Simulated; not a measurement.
# Atoms in EuTiO₃

EuTiO₃ (space group Pm3̄m, No. 221); a = 3.877 Å. This is the relaxed structure, by PBEsol.

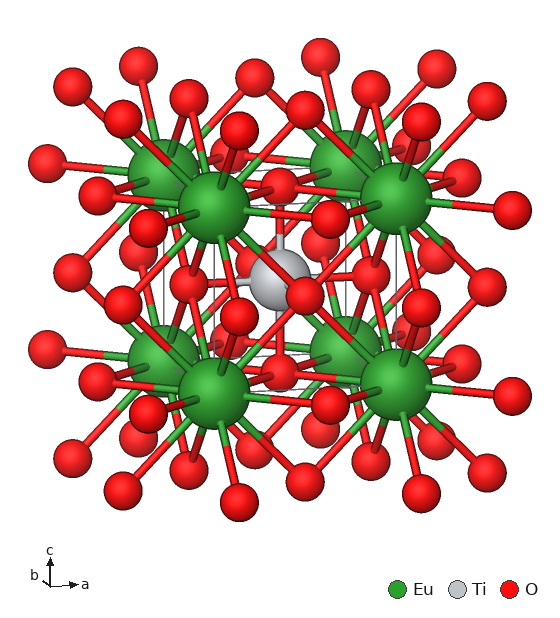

Atoms beyond the cell are drawn where they complete the neighbours of those inside.

**By how many O atoms is Eu surrounded, and in which shape?** Twelve O, at the corners of a regular cuboctahedron, 2.74 Å away.

**By how many O atoms is Ti surrounded, and in which shape?** Six O, at the corners of a regular octahedron, 1.94 Å away.

Cost of the run (cell relaxation, PBEsol, spin-polarised, EuTiO3, 10 atoms, k-mesh 6×6×6, cutoff 420 eV): 14 s of wall time on 8 threads of Arm Neoverse V2, shared host.
